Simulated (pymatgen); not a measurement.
# CoBiO₃ seen with X-rays and with neutrons

CoBiO₃ (space group Pnma, No. 62), with a = 5.509 Å, b = 7.629 Å and c = 5.365 Å (computed by DFT). The two patterns below are simulations from the same structure, for Cu Kα radiation (1.5418 Å) and neutrons of 1 Å (without magnetic scattering). The axis d doesn’t depend on the wavelength, so lines of the same planes stand at the same place.

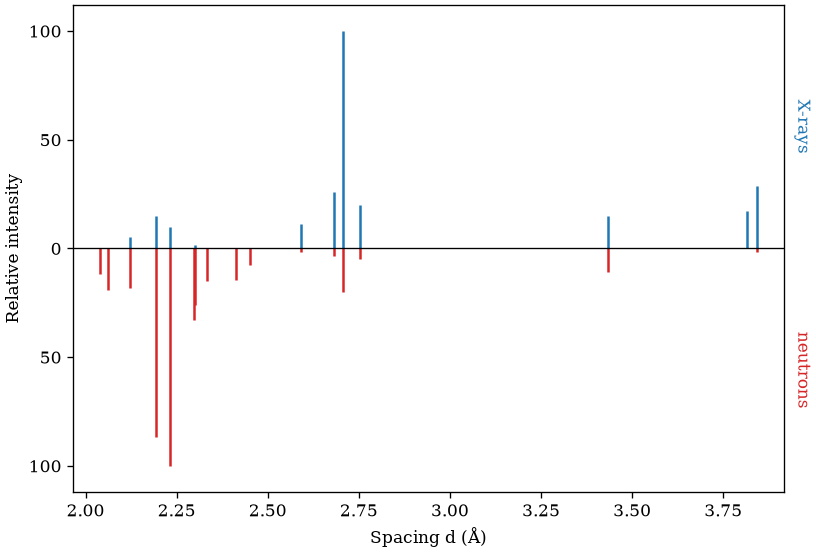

In the range that both cover, (121) (d = 2.708 Å) is the strongest line with X-rays and (220) (d = 2.233 Å) with neutrons. (220) goes from 10 % with X-rays to 100 % with neutrons. (121) goes from 100 % with X-rays to 20 % with neutrons. X-rays scatter from electrons, so Bi with 83 of them outweighs O with 8, and the atoms' scattering falls off towards small d. Neutrons scatter from nuclei, without such a fall-off, and with scattering lengths that have nothing to do with the number of electrons: 8.5 fm for Bi, 2.5 fm for Co and 5.8 fm for O. Both patterns are scaled to their strongest line in the range shown, and some weak lines are left out. Whether CoBiO₃ takes this structure at room conditions isn't tested here.

Run times and hardware (pymatgen, CoBiO3), all on 1 thread of Arm Neoverse N1, shared host:

| run | wall time |
| --- | --- |
| X-ray powder pattern | 1.9 s |
| neutron powder pattern | 1.9 s |
